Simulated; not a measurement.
# BH$_{3}$Se: single-point calculation

BH$_{3}$Se, computed with RKS BHLYP-D4/def2-TZVPP.

The geometry comes from this level: PBE0-D4/def2-TZVP.

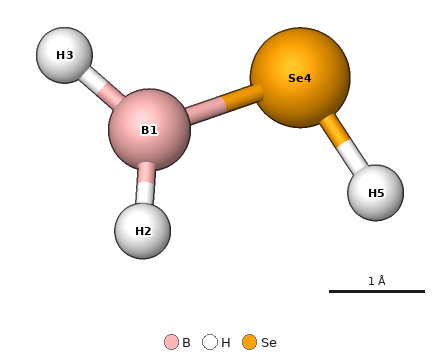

*The structure as given in the input (ball-and-stick view, seen at an oblique angle; atoms are numbered from 1 in the order of the input).*

## Summary

- outcome: converged
- total energy: −66074.5178 eV
- mean-field energy: −66074.4355 eV
- dispersion energy: −0.0823 eV
- SCF solution under orbital rotations: stable
- hardware: 4 threads of Arm Neoverse V2, 23 GiB of memory available, shared host
- wall time: 0.65 s (CPU time 2.2 s)
- peak memory: 0.44 GiB

## Input
```yaml
crystal:
  periodic: [false, false, false]
  atoms:
    - {symbol: B, position_ang: [-0.070735, -0.979624, -0.894857]}
    - {symbol: H, position_ang: [-1.136895, -0.822738, -1.397167]}
    - {symbol: H, position_ang: [0.321405, -2.036969, -0.511889]}
    - {symbol: Se, position_ang: [1.123569, 0.476852, -0.656118]}
    - {symbol: H, position_ang: [0.273284, 1.525988, -1.236944]}
basis:
  gaussian: {orbitals: def2-TZVPP}
hamiltonian: {xc: {name: BHLYP}, dispersion: d4}
```

Launch command:
```bash
dft run in.yaml --threads 4 --pin off --events-out ev --progress --plain --max-ram 9574MiB
```

## The program's output
```
Functional definition: BHLYP
  name "BHLYP"
  cite "Becke, J. Chem. Phys. 98, 1372 (1993) doi:10.1063/1.464304"
  cite "Becke, Phys. Rev. A 38, 3098 (1988) doi:10.1103/PhysRevA.38.3098"
  cite "Lee, Yang & Parr, Phys. Rev. B 37, 785 (1988) doi:10.1103/PhysRevB.37.785"
  parameter a = 0.5
  exchange = (1 - a)*b88_x + a*exact_x
  correlation = lyp_c
851 factors; their error is unknown
mean field evaluation 1: about -66072.6226 eV, gradient 1.7e1 eV
mean field evaluation 2: about -66073.0030 eV, gradient 1.4e1 eV
mean field evaluation 4: about -66073.5767 eV, gradient 7.2e-1 eV
mean field evaluation 8: about -66074.4349 eV, gradient 7.5e-1 eV
mean field evaluation 16: about -66074.4354 eV, gradient 1.8e-5 eV
mean field -66074.43536185 eV, -2428.1907126873 hartree, gradient 1.8e-5 eV, S^2 0.000000; 0 other end points of the search recorded, 0 dependent functions left out
reference -66074.43550783 eV, -2428.1907180517 hartree; 21, 21 occupied and 100, 100 virtual orbitals, 851 factors
Total energy: -66074.51781624 eV, -2428.1937428302 hartree
```
